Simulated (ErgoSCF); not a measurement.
# UHF/STO-3G run of OH (SMILES [OH])

What is the vertical doublet–quartet gap of OH at UHF/STO-3G? 

The calculation is run with ErgoSCF 3.8.

12 further runs of the same task are left out: 1 that didn't finish, 11 set aside as unsound or not needed.

**Experimental background.**

The best established values for the free radical concern the A ²Σ⁺–X ²Π transition. Comb-referenced laser-induced fluorescence on a cold molecular beam puts the v = 0 origin of A at 971954529.2 MHz for ¹⁶OH and at 973940524.8 MHz for ¹⁶OD, the latter with errors of 0.021 and 0.062 MHz [1]. These are origins of an effective Hamiltonian written in N². The stretch is softer in A than in X, so zero-point energy lowers the origin by roughly 280 cm⁻¹ in OH and 200 cm⁻¹ in OD relative to the difference between the potential minima.

For OD, a fit to earlier term values gives 32528.873 cm⁻¹, counted from the lowest X level [2]. This is about 42 cm⁻¹ above the beam value because the zero of energy differs.

The rotational constants of A (v = 0) are 508601.5809 ± 0.0053 MHz for OH and 271124.841 ± 0.013 MHz for OD [1]. For X (v = 0), a global fit from earlier work gives 555661.4693 and 296158.6891 MHz [1], while another set based on earlier data has 18.5504 and 9.8831 cm⁻¹ [2]. The two OH values differ by about 0.016 cm⁻¹, probably through the form of the Hamiltonian. The spin-orbit constant of X in OH, also from earlier data, is −139.0746 cm⁻¹ [2].

Hyperfine constants of A (v = 0) come from fits that join the beam lines to earlier splittings. For the proton, b_F is 772.077 ± 0.026 MHz and c is 161.732 ± 0.068 MHz; for the deuteron they are 118.468 ± 0.020 and 24.863 ± 0.056 MHz, with eQq₀ = 0.277 ± 0.026 MHz [1]. The ratios of H to D, near 6.5, are those expected from the nuclear moments.

The D ²Σ⁻ state was measured by vacuum-ultraviolet Fourier-transform absorption in discharges through water vapour and helium. Counted from the lowest X level, its v = 0 and v = 1 origins are 81798.3457 ± 0.0084 and 84361.745 ± 0.033 cm⁻¹ in OH, and 81904.8700 ± 0.0092 and 83813.5024 ± 0.0059 cm⁻¹ in OD [2]. The vibrational intervals are thus 2563.40 and 1908.63 cm⁻¹. In OD, B is 8.22893 ± 0.00045 cm⁻¹ for v = 0 and 8.0568 ± 0.0059 cm⁻¹ for v = 1 [2].

Matrix values are less direct. The OH stretch lies at 3548.5 cm⁻¹ in irradiated, carbon-doped solid argon at 10 K [4]. A harmonic frequency for the free radical should be roughly 190 cm⁻¹ higher, mostly through anharmonicity, with some 20 cm⁻¹ due to the matrix. In solid neon at 7 K, OH from photolysed trace water shows sharp lines at 308 and 283 nm [3], which match the 0–0 and 1–0 bands of A–X.

The most doubtful value for structural comparison is B = 15.201 ± 0.014 cm⁻¹ for D (v = 0) in OH, a locally perturbed level fitted with higher-order terms [2]. It is about two per cent below what mass scaling from OD gives.

Sources

[1] "Precision spectra of $A\, ^2\Sigma^+,v'=0 \leftarrow X\, ^2\Pi_{3/2},v''=0,J''=3/2$ transitions in $^{16}$OH and $^{16}$OD" (2018, arXiv:1805.10194)
[2] "High-resolution one-photon absorption spectroscopy of the $D\,{}^2\Sigma^- \leftarrow X\,{}^2\Pi$ system of radical OH and OD" (2017, arXiv:1709.02509)
[3] "Can neutral and ionized PAHs be carriers of the UV extinction bump and the diffuse interstellar bands?" (2011, arXiv:1108.2972)
[4] "Laboratory experiments on the low temperature formation of carbonaceous grains in the ISM" (2017, arXiv:1710.08445)

This is context; the session makes no direct comparison.

## Step 1: Starting point

OH has 2 atoms, charge 0, and is taken as a doublet. SMILES: `[OH]`. Geometry: relaxed at PBE0-D4/def2-TZVP.

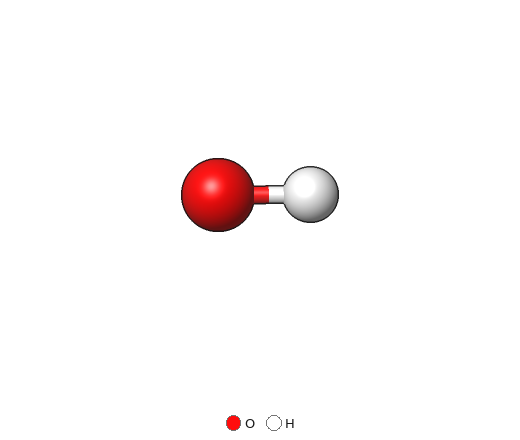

The structure, seen from a chosen angle (oxygen red, hydrogen white).

## Step 2: The energy at UHF/STO-3G

input.xyz

```xyz
2
HO
O      0.415880    -0.133150     0.214550
H     -0.415880     0.133150    -0.214550
```

run.inp

```
set_nthreads(1)
molecule "input.xyz"
scf.output_mulliken_pop = 1
tmpdir = "."
spin_polarization = 1
scf.max_number_of_iterations = 120
scf.use_diagonalization = 1
basis = "STO-3G"
run "HF"
```

The basis set STO-3G is read from a file made from the Basis Set Exchange's data (not shown).

The run is started by

```sh
ergo < run.inp
```

Standard output:

```text
[...]
INSC SCF_general constructor, number of basis functions: 6
[...]
INSC Energy   1 =        -65.40328952982
[...]
INDE E_LUMO =          0.36014150714
[...]
INSC Energy   9 =        -74.36297960373  ( diff     -0.000000000305221 )
[...]
RESC CONVERGED after   9 iterations.
RESC FINAL ENERGY:        -74.36297960373
RESC FINAL <S2> =          0.75332556821
[...]
INSC SCF: dipole_moment_x [atomic units] =      -0.42876121
INSC SCF: dipole_moment_y [atomic units] =       0.13727410
INSC SCF: dipole_moment_z [atomic units] =      -0.22119534
[...]
```

Wall time 0.67 s (1 thread of Arm Neoverse N1, shared host); peak memory 0.26 GiB.

## Step 3: The quartet

ergo.in

```
set_nthreads(1)
molecule_inline
O      0.78589930    -0.25161703     0.40544074
H     -0.78589930     0.25161703    -0.40544074
EOF
tmpdir = "."
spin_polarization = 3
scf.use_diagonalization = 1
basis = "STO-3G"
scf.output_mulliken_pop = 1
scf.max_number_of_iterations = 120
run "HF"
```

The basis set STO-3G is read from a file made from the Basis Set Exchange's data (not shown).

The run is started by

```sh
ergo < ergo.in
```

Standard output:

```text
[...]
INSC SCF_general constructor, number of basis functions: 6
[...]
INSC Energy   1 =        -66.04359175108
[...]
INDE E_LUMO =          0.27743057808
[...]
INSC Energy   6 =        -73.99718397944  ( diff     -0.000000000206256 )
[...]
RESC CONVERGED after   6 iterations.
RESC FINAL ENERGY:        -73.99718397944
RESC FINAL <S2> =          3.75000000000
[...]
INSC SCF: dipole_moment_x [atomic units] =       0.43816499
INSC SCF: dipole_moment_y [atomic units] =      -0.14028486
INSC SCF: dipole_moment_z [atomic units] =       0.22604669
[...]
```

Wall time 0.63 s (1 thread of Arm Neoverse N1, shared host); peak memory 0.26 GiB.

## Step 4: Results

Level: UHF/STO-3G.

```
                                        quantity         value
                           doublet: total energy  -74.36298 Eh
                          doublet: dipole moment        1.27 D
                                   doublet: ⟨S²⟩         0.753
                           quartet: total energy  -73.99718 Eh
                          quartet: dipole moment        1.30 D
                                   quartet: ⟨S²⟩         3.750
vertical energy of the quartet above the doublet      9.954 eV
```

In words: At this shape the quartet lies 9.95 eV (960 kJ/mol) above the doublet. In a minimal basis such a difference can be off by several eV, whatever the method.
